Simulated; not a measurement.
# How KBr expands on heating

KBr, cubic, space group Fm3̄m (No. 225), a = 6.372 Å. Computed with LDA phonons from the program in the quasi-harmonic approximation.

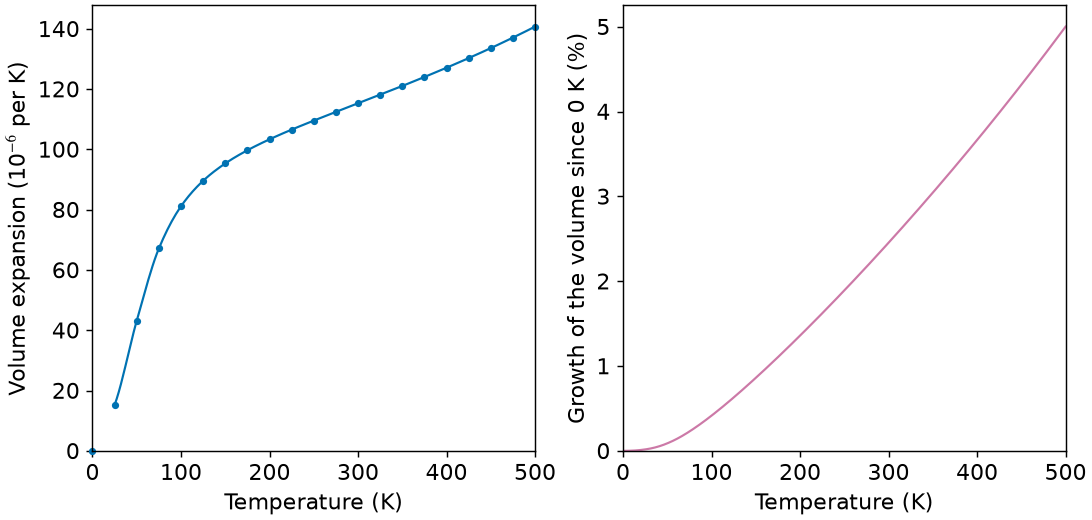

At 300 K the volume grows by 115.3 × 10⁻⁶ per kelvin, which is 38.4 × 10⁻⁶ for a length. From 0 to 500 K the volume grows by 5.00 % in all. The quasi-harmonic approximation behind this lets the phonons depend on the volume and on nothing else, which fails near melting.

Cost of the run (DFPT phonons, LDA, KBr, 2 atoms, k-mesh 8×8×8, cutoff 420 eV, q-mesh 4×4×4): 81 s of wall time on 4 threads of Intel Xeon Platinum 8375C at 2.90GHz (Ice Lake), shared host.
